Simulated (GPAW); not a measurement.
# Monolayer T-HfS2: surface electronic structure, part 2 of 3

Wanted: the bands by layer, the work function or ionisation potential, and valence spectra of monolayer T-HfS2. Spin–orbit coupling is left out of the bands unless a step names it.

GPAW 26.7.0; DFT, PBEsol, PAW datasets of GPAW, plane waves, scalar-relativistic.

So far, gap on the k-mesh (eV): step 2 (the crystal that the slab is cut from) 1.13.

## 4. Bands by layer

The main run: bands along the zone's path, the DOS and the planar potential.

Contents of run.py:

```python
import json
import numpy as np
from ase import Atoms
from ase.parallel import paropen
from gpaw import GPAW, PW, FermiDirac, Mixer, MixerDif, setup_paths

setup_paths.insert(0, '.')
atoms = Atoms(['S', 'Hf', 'S'],
              cell=[[3.639664, 0.0, 0.0], [-1.819832, 3.152042, 0.0], [0.0, 0.0, 17.858806]],
              scaled_positions=[[0.333333, 0.666667, 0.580039], [0.0, 0.0, 0.5], [0.666667, 0.333333, 0.419961]],
              pbc=(True, True, True))
params = dict(mode=PW(420),
              xc='PBEsol',
              kpts={'size': (12, 12, 1), 'gamma': True},
              occupations=FermiDirac(0.02),
              nbands=-8,
              maxiter=200,
              txt='gs.txt',
              mixer=Mixer(0.05, 8, 80))
atoms.calc = calc = GPAW(**params)
atoms.get_potential_energy()
ef = calc.get_fermi_level()
nk, ns = len(calc.get_ibz_k_points()), calc.get_number_of_spins()
out = dict(free=atoms.get_potential_energy(force_consistent=True), ef=ef, nel=calc.get_number_of_electrons(), cell=atoms.cell[:], frac=atoms.get_scaled_positions(wrap=False),
           eig=[[calc.get_eigenvalues(k, s) for k in range(nk)] for s in range(ns)], forces=atoms.get_forces(apply_constraint=False))
out['v'] = calc.get_electrostatic_potential().mean(axis=(0, 1))
out['site_potential'] = calc.get_atomic_electrostatic_potentials()
dos = calc.dos(shift_fermi_level=False)
e = ef + np.arange(-30, 12, 0.05)
out['e'], out['dos'] = e - ef, dos.raw_dos(e, width=0.12)
kpts = [[0.333333, 0.333333, 0.0], [0.316667, 0.316667, 0.0], [0.3, 0.3, 0.0], [0.283333, 0.283333, 0.0], ..., [0.35, 0.3, 0.0]]  # list cut here
bands = calc.fixed_density(kpts=kpts, symmetry='off', txt='bands.txt', convergence={'bands': -2})
out['band_e'] = [[bands.get_eigenvalues(k, s) for k in range(len(kpts))] for s in range(ns)]
bands.write('bands.gpw', mode='all')
with paropen('out.json', 'w') as f:
    json.dump(out, f, default=lambda a: a.tolist())
```

Started as:

```sh
$ gpaw-setup -f PBEsol S > setup.log
$ gpaw-setup -f PBEsol Hf > setup.log
$ OMP_NUM_THREADS=1 mpirun -n 4 gpaw python run.py > run.log
```

Numbers of over 12 decimals in the logs are rounded to 6 here.

Log:

```text
__  _  _
 | _ |_)|_||  |
 |__||  | ||/\| - 26.7.0

units:  Angstrom and eV
cores:  4
OpenMP: True

Versions:

Paths:

Git-hashes:

OMP_NUM_THREADS: 1

Environment variables:
  GPAW_CPUPY:          False
  GPAW_DEBUG:          False
  GPAW_MPI_BACKEND:    cgpaw
  GPAW_MPI_OPTIONS:    None
  GPAW_NO_C_EXTENSION: False
  GPAW_NO_GPU_MPI:     False
  GPAW_TRACE:          False
  GPAW_USE_GPUS:       False

Input parameters:
  mode=PW(ecut=420.0),
  kpts=MonkhorstPack(size=(12, 12, 1), gamma=True),
  maxiter=200,
  mixer=Pulay(name='pulay', nmaxold=8, beta=0.05, weight=80, sigma=0.015, g_ss=None),
  nbands=-8,
  occupations=Occupations(name='fermi-dirac', width=0.02, fixmagmom=False),
  xc=XC(name='PBEsol')

Diagonalizing LCAO Hamiltonian
Converting LCAO to pw mode

        S

       Hf
            S

Atoms  # Å, Bohr magnetons
|   | symbol |         x |        y |         z |    initial magnetic moments |
|---|--------|-----------|----------|-----------|-----------------------------|
| 0 |      S | -0.000002 | 2.101362 | 10.358804 | ( 0.0000,  0.0000,  0.0000) |
| 1 |     Hf |  0.000000 | 0.000000 |  8.929403 | ( 0.0000,  0.0000,  0.0000) |
| 2 |      S |  1.819834 | 1.050680 |  7.500002 | ( 0.0000,  0.0000,  0.0000) |

Unit cell  # Å
| periodic |         x |        y |         z |   lengths |     angles |
|----------|-----------|----------|-----------|-----------|------------|
|      yes |  3.639664 | 0.000000 |  0.000000 |  3.639664 |  90.000000 |
|      yes | -1.819832 | 3.152042 |  0.000000 |  3.639664 |  90.000000 |
|      yes |  0.000000 | 0.000000 | 17.858806 | 17.858806 | 119.999996 |

Number of symmetries: 2
Symmetry operations  # r_c * U_cc + t_c -> r_c
|   | kind |            matrix            |
|---|------|------------------------------|
| 0 |  E   |  1, 0, 0,  0, 1, 0,  0, 0, 1 |
| 1 |  i   | -1, 0, 0,  0,-1, 0,  0, 0,-1 |

BZ-sampling:
  Number of BZ points: 144
  Number of IBZ points: 74

  Monkhorst-Pack size: [12, 12, 1]
  Monkhorst-Pack shift: [0.041667, 0.041667, 0.0]

K-points  # in reciprocal-cell coordinates
|     |                                coordinates |     weight |
|-----|--------------------------------------------|------------|
|   0 | ( -0.00000000,  -0.00000000,   0.00000000) | 0.00694444 |
|   1 | ( -0.00000000,   0.08333333,   0.00000000) | 0.01388889 |
|   2 | ( -0.00000000,   0.16666667,   0.00000000) | 0.01388889 |
|   3 | ( -0.00000000,   0.25000000,   0.00000000) | 0.01388889 |
|   4 | ( -0.00000000,   0.33333333,   0.00000000) | 0.01388889 |
|   5 | ( -0.00000000,   0.41666667,   0.00000000) | 0.01388889 |
|   6 | ( -0.00000000,   0.50000000,   0.00000000) | 0.00694444 |
|   7 | (  0.08333333,  -0.41666667,   0.00000000) | 0.01388889 |
|   8 | (  0.08333333,  -0.33333333,   0.00000000) | 0.01388889 |
|   9 | (  0.08333333,  -0.25000000,   0.00000000) | 0.01388889 |
| ... |                                            |            |
|  73 | (  0.50000000,   0.50000000,   0.00000000) | 0.00694444 |

Plane wave coefficients: 4056
Cutoff: 420.0 eV

Spin-components: 1 (collinear spins)
Bands:           20
Projectors:      16
Spin-degeneracy: 2
Datatype:        complex128

  Storage: CPU
  Wave functions: 92_896_640 bytes (23_224_160 per core)
  Projectors: 106_831_136 bytes (26_707_784 per core)

Parallelization:
  kpt:    4
  domain: 1
  band:   1

Density:
  Valence electrons: 24.0
  Components: 1
  Grid points: [18 18 90]
  Charge: 0.0  # |e|

Potential:
  Grid points: [18 18 90]

species:
  S:
    name:    Sulfur
    Z:       16.0
    valence: 6
    core:    10
    charge:  0.0  # [|e|]
    compensation charges:
      type: gauss
      rc: 0.24  # [Å]
      lmax: 2
    cutoffs:
      filter: 1.77  # [Å]
      core: 1.66  # [Å]
    projectors
    | kind |    occ | energy [eV] | rcut [Å] |
    |------|--------|-------------|----------|
    |   3s |  2.000 |     -17.192 |    0.974 |
    |   3p |  4.000 |      -6.978 |    0.979 |
    |    s |        |      10.020 |    0.974 |
    |    p |        |      20.234 |    0.979 |
    |    d |        |       0.000 |    0.900 |

    Using partial waves for S as LCAO basis

  Hf:
    name:    Hafnium
    Z:       72.0
    valence: 12
    core:    60
    charge:  0.0  # [|e|]
    compensation charges:
      type: gauss
      rc: 0.41  # [Å]
      lmax: 2
    cutoffs:
      filter: 2.36  # [Å]
      core: 4.02  # [Å]
    projectors
    | kind |    occ | energy [eV] | rcut [Å] |
    |------|--------|-------------|----------|
    |   5s |  2.000 |     -66.855 |    1.397 |
    |   6s |  2.000 |      -5.120 |    1.397 |
    |   5p |  6.000 |     -35.615 |    1.307 |
    |   6p |  0.000 |      -1.375 |    1.307 |
    |   5d |  2.000 |      -2.724 |    1.334 |
    |    d |        |      24.487 |    1.334 |

    Using partial waves for Hf as LCAO basis

Reference energy: -431442.773977  # eV

eigensolver:
  PPCG
  Converge bands: occupied
  niter=2

density mixing:
  Pulay-Mixer
  Linear mixing parameters: 0.05
  Old densities: 8
  Fourier metric: weight=80, sigma=0.015

occupation numbers:
  Fermi-Dirac:
    width: 0.0200  # eV

poisson solver:
  ecut: 3360.0  # eV

xc functional:
  name: PBEsol with 2 nearest neighbor stencil

Initialization done in: 1.081 s

convergence criteria:
- Maximum [total energy] change in last 3 cyles: 0.0005 eV / valence electron
- Maximum integral of absolute [dens]ity change: 0.0001 electrons / valence electron
- Maximum integral of absolute [eigenst]ate change: 4e-08 eV^2 / valence electron
maximum number of iterations: 200

SCF iterations
|iter     |     time |      energy | eigst |  dens |
|---------|----------|-------------|-------|-------|
|iter:   1|       0s |  -22.295499 | -0.04 |       |
|iter:   2|       2s |  -22.128286 | -1.57 | -1.03 |
|iter:   3|       5s |  -21.551039 | -1.34 | -1.08 |
|iter:   4|       7s |  -21.517278 | -2.27 | -1.39 |
|iter:   5|       9s |  -21.500180 | -2.13 | -1.48 |
|iter:   6|      11s |  -21.534024 | -2.35 | -1.73 |
|iter:   7|      13s |  -21.502626 | -2.68 | -1.83 |
|iter:   8|      15s |  -21.502256 | -3.80 | -2.63 |
|iter:   9|      17s |  -21.501735c| -4.07 | -2.74 |
|iter:  10|      19s |  -21.501749c| -4.83 | -3.36 |
|iter:  11|      21s |  -21.501738c| -5.48 | -3.47 |
|iter:  12|      23s |  -21.501738c| -6.07 | -4.08c|
|iter:  13|      26s |  -21.501738c| -6.66 | -4.44c|
|iter:  14|      28s |  -21.501738c| -7.01 | -4.57c|
|iter:  15|      30s |  -21.501738c| -7.50c| -5.35c|

Converged in 15 steps
SCF loop duration: 31.265 s (2.084 s/step)
Energy contributions relative to reference atoms: (reference = -431442.773977)

Energy contributions:
  Kinetic:          18.117207
  Coulomb:         -21.037751
  Zero:             -0.337327
  External:          0.000000
  Xc:              -18.243866
  Entropy:          -0.000000
  Spinorbit:         0.000000
  ----------------------------
  Free energy:     -21.501738
  Extrapolated:    -21.501738

dipole moment: (-6.619588, -11.465465, -0.000071)  # |e|*Ang

Fermi level: -2.111
Eigenvalues  # (at kpt = [-0.000, -0.000, 0.000])
| band index |      eig [eV] | occ [0-2] |
|------------|---------------|-----------|
|          0 |       -64.414 |     2.000 |
|        ... |               |           |
|          4 |       -15.478 |     2.000 |
|          5 |       -14.028 |     2.000 |
|          6 |        -6.701 |     2.000 |
|          7 |        -5.322 |     2.000 |
|          8 |        -5.322 |     2.000 |
|          9 |        -3.490 |     2.000 |
|         10 |        -2.644 |     2.000 |
|         11 |        -2.644 |     2.000 |
|         12 |        -0.652 |     0.000 |
|         13 |        -0.652 |     0.000 |
|         14 |         0.155 |     0.000 |
|         15 |         2.725 |     0.000 |
|         16 |         3.142 |     0.000 |
|         17 |         3.142 |     0.000 |
|         18 |         3.307 |     0.000 |
|         19 |         3.905 |     0.000 |

Gap: 1.255 eV
Transition (v -> c):
  (s=0, k=0, n=11, [-0.00, -0.00, 0.00]) -> (s=0, k=73, n=12, [0.50, 0.50, 0.00])
Direct/indirect transitions are different
Direct gap: 1.991 eV
Transition at: (s=0, k=0, n=11, [-0.00, -0.00, 0.00])

Forces  # eV/Ang
|        x |        y |        z |
|----------|----------|----------|
|  0.00001 |  0.00002 | -0.00575 |  # S    0
|  0.00000 |  0.00000 |  0.00000 |  # Hf   1
| -0.00001 | -0.00002 |  0.00575 |  # S    2

Force computation time: 0.128  # s
```

Elapsed: 56 s, on 4 MPI ranks of Arm Neoverse V2, shared host; 3.7 min of CPU time.

Numbers from this step:

- free energy: -21.50 eV
- Fermi energy: -2.111 eV
- gap on the k-mesh: 1.255 eV
- ionisation potential, upper face: 6.406 eV
- upper vacuum level less the lowest empty level (Kohn–Sham affinity): 5.151 eV
- ionisation potential, lower face: 6.406 eV

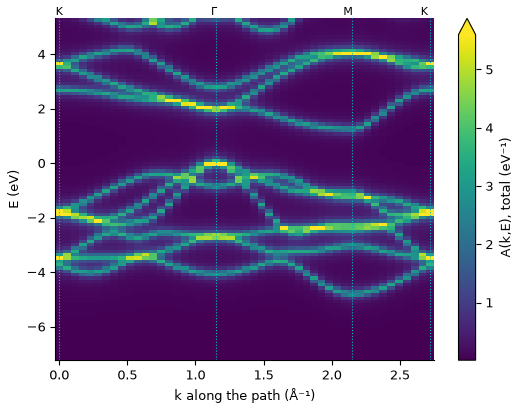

A(k,E), total over k along the path and E. Zero: valence-band maximum.

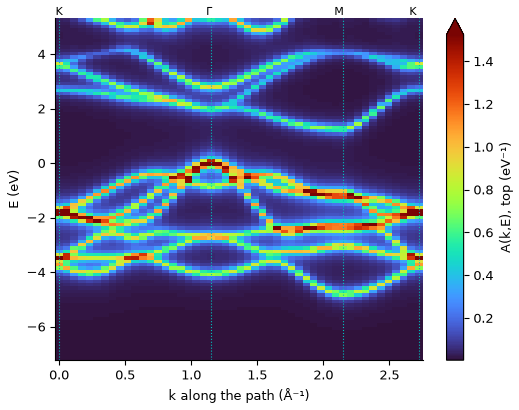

A(k,E), top over k along the path and E. Zero: valence-band maximum.

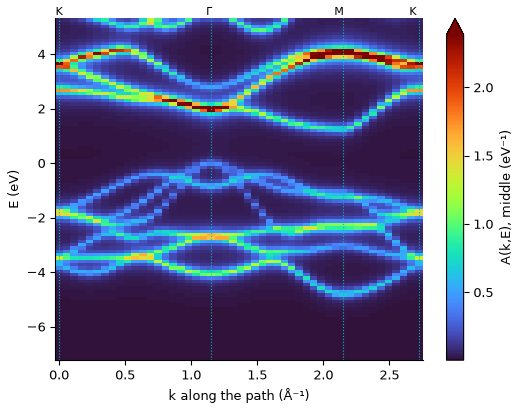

A(k,E), middle over k along the path and E. Zero: valence-band maximum.

Peaks of A(k,E) at the labelled points: for each region the eleven nearest the zero at most, each over 6 % of that point's highest, and the highest may be left out; weight and spread sum the levels within three half widths or 0.3 eV, so near peaks share levels. Peaks of the spectral function, the first 40 of 55 rows:

| point | weight on | E (eV) | A (1/eV) | weight near the peak | rms spread of levels (eV) |
| --- | --- | --- | --- | --- | --- |
| K | total | -3.77 | 3.84 | 1 | 0 |
| K | total | -3.47 | 6.724 | 3 | 0.141 |
| K | total | -1.81 | 8.9 | 3 | 0.029 |
| K | total | 2.69 | 3.252 | 1 | 0 |
| K | total | 3.61 | 6.42 | 2 | 0 |
| K | top | -3.77 | 1.168 | 0.308 | 0 |
| K | top | -3.47 | 1.913 | 0.875 | 0.143 |
| K | top | -1.81 | 2.856 | 0.973 | 0.03 |
| K | top | 2.69 | 0.411 | 0.125 | 0 |
| K | top | 3.61 | 1.006 | 0.313 | 0 |
| K | middle | -3.75 | 0.623 | 0.562 | 0.133 |
| K | middle | -3.47 | 1.362 | 0.562 | 0.133 |
| K | middle | -1.83 | 1.936 | 0.619 | 0.016 |
| K | middle | 2.69 | 1.769 | 0.546 | 0 |
| K | middle | 3.61 | 3.291 | 1.026 | 0 |
| Γ | total | -4.05 | 3.2 | 1 | 0 |
| Γ | total | -2.69 | 6.349 | 2 | 0 |
| Γ | total | -0.85 | 3.304 | 1 | 0 |
| Γ | total | -0.01 | 6.407 | 2 | 0 |
| Γ | total | 1.99 | 6.445 | 2 | 0 |
| Γ | total | 2.79 | 3.292 | 1 | 0 |
| Γ | top | -4.05 | 0.855 | 0.268 | 0 |
| Γ | top | -2.69 | 1.361 | 0.428 | 0 |
| Γ | top | -0.85 | 0.947 | 0.285 | 0 |
| Γ | top | -0.01 | 2.366 | 0.742 | 0 |
| Γ | top | 1.99 | 0.722 | 0.219 | 0 |
| Γ | top | 2.79 | 0.931 | 0.288 | 0 |
| Γ | middle | -4.05 | 1.24 | 0.389 | 0 |
| Γ | middle | -2.69 | 2.148 | 0.677 | 0 |
| Γ | middle | -0.85 | 0.69 | 0.211 | 0 |
| Γ | middle | -0.01 | 0.419 | 0.125 | 0 |
| Γ | middle | 1.99 | 3.29 | 1.03 | 0 |
| Γ | middle | 2.79 | 0.512 | 0.144 | 0 |
| M | total | -4.79 | 3.208 | 1 | 0 |
| M | total | -3.03 | 3.351 | 1 | 0 |
| M | total | -2.41 | 4.243 | 2 | 0.081 |
| M | total | -2.29 | 4.222 | 2 | 0.081 |
| M | total | -1.25 | 4.057 | 2 | 0.089 |
| M | total | -1.09 | 4.036 | 2 | 0.089 |
| M | total | 1.25 | 3.211 | 1 | 0 |

From the valence-band maximum. Planar mean, electrostatic potential against z:

| z (Å) | planar mean, electrostatic potential (eV) |
| --- | --- |
| 0 | 6.41 |
| 1 | 6.41 |
| 2 | 6.41 |
| 3 | 6.41 |
| 4 | 6.40 |
| 5 | 6.39 |
| 6 | 6.06 |
| 7 | -1.41 |
| 8 | -6.38 |
| 9 | -16.3 |
| 10 | -8.16 |
| 11 | 1.23 |
| 12 | 6.19 |
| 13 | 6.40 |
| 14 | 6.41 |
| 15 | 6.41 |
| 16 | 6.41 |
| 17 | 6.41 |

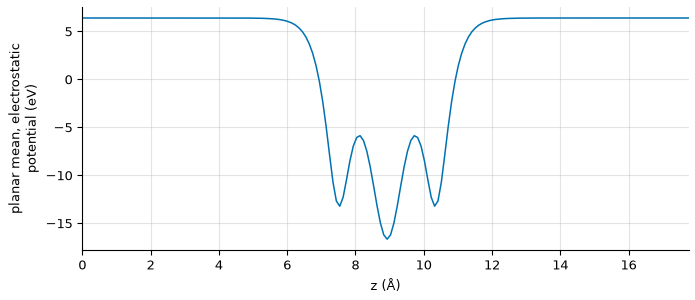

Planar mean, electrostatic potential, plotted against z.

The DOS has structure finer than the step of the table below, so its rows give means over 1 eV, whole bins alone (the curve runs from -14.1 to 5.63 eV). Peaks (eV: height): -11.4: 7.93, -3.3: 5.20, -2.4: 6.52, -1.2: 3.84, -0.6: 2.91, 2.2: 2.51, 4.0: 5.37.

The DOS by E, zero at the valence-band maximum; means over each step:

| E (eV) | DOS (states/eV/cell) |
| --- | --- |
| -13 | 0.224 |
| -12 | 1.82 |
| -11 | 1.96 |
| -10 | 0 |
| -9 | 0 |
| -8 | 0 |
| -7 | 0 |
| -6 | 0 |
| -5 | 0.294 |
| -4 | 1.74 |
| -3 | 3.18 |
| -2 | 3.51 |
| -1 | 2.75 |
| 0 | 0.524 |
| 1 | 0.268 |
| 2 | 1.71 |
| 3 | 1.56 |
| 4 | 2.47 |
| 5 | 1.43 |

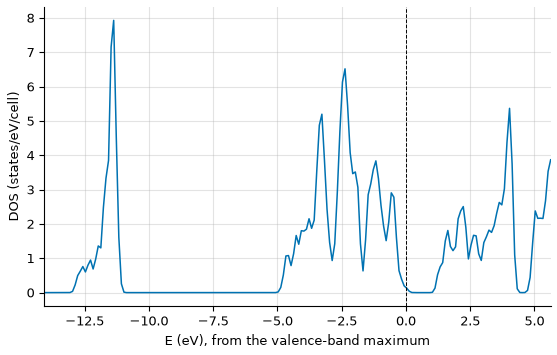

DOS against E.

Electrostatic potential energy averaged over the atom's compensation charge by atom:

| atom | electrostatic potential energy averaged over the atom's compensation charge (eV) |
| --- | --- |
| S1 | -189 |
| Hf2 | -96 |
| S3 | -189 |

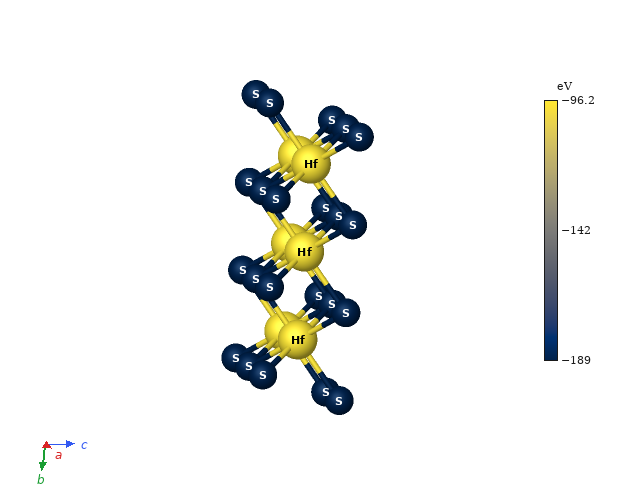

Atoms coloured by electrostatic potential energy averaged over the atom's compensation charge. 1×2×1 cells are drawn. Some periodic images of atoms are drawn too.

States with weight above 0.08 nearest the zero at K of the zone, within the window kept, -4.8 to 5.3 eV (levels that the program groups as degenerate share a row):

| E (eV) | weight, total | weight, top | weight, middle |
| --- | --- | --- | --- |
| -3.77 | 1.00 | 0.31 | 0.15 |
| -3.47 | 2.00 | 0.57 | 0.41 |
| -1.82 | 2.00 | 0.58 | 0.57 |
| -1.76 | 1.00 | 0.39 | 0.04 |
| 2.68 | 1.00 | 0.12 | 0.55 |
| 3.61 | 2.00 | 0.31 | 1.03 |

States with weight above 0.08 nearest the zero at Γ of the zone, within the window kept, -4.8 to 5.3 eV (levels that the program groups as degenerate share a row):

| E (eV) | weight, total | weight, top | weight, middle |
| --- | --- | --- | --- |
| -4.06 | 1.00 | 0.27 | 0.39 |
| -2.68 | 2.00 | 0.43 | 0.68 |
| -0.85 | 1.00 | 0.28 | 0.21 |
| 0.00 | 2.00 | 0.74 | 0.12 |
| 1.99 | 2.00 | 0.22 | 1.03 |
| 2.80 | 1.00 | 0.29 | 0.14 |

States with weight above 0.08 nearest the zero at M of the zone, within the window kept, -4.8 to 5.3 eV (levels that the program groups as degenerate share a row):

| E (eV) | weight, total | weight, top | weight, middle |
| --- | --- | --- | --- |
| -4.78 | 1.00 | 0.27 | 0.24 |
| -3.03 | 1.00 | 0.34 | 0.14 |
| -2.43 | 1.00 | 0.28 | 0.18 |
| -2.27 | 1.00 | 0.28 | 0.29 |
| -1.26 | 1.00 | 0.32 | 0.22 |
| -1.08 | 1.00 | 0.34 | 0.11 |
| 1.25 | 1.00 | 0.24 | 0.28 |
| 4.04 | 1.00 | 0.03 | 0.80 |
| 4.07 | 1.00 | 0.06 | 0.71 |

The largest force component on a free atom is 0.006 eV/Å, so the atoms are at rest for these settings too.

(Part 2 of 3 ends here.)

[Logs are printed without paths, hosts, clocks, repeated set-up lines and the standing remarks that a program may print on its own settings, such as how far it seeks lower states.]

[Hosts, paths, dates, database ids (printed as entryN), source tags and the programs' standing remarks are cut or masked in the printed files.]

[Maps of the electrostatic potential energy from the unnamed code leave out the sawtooth potential of an applied field or a dipole correction, so their vacuum need not be flat; work functions include it.]
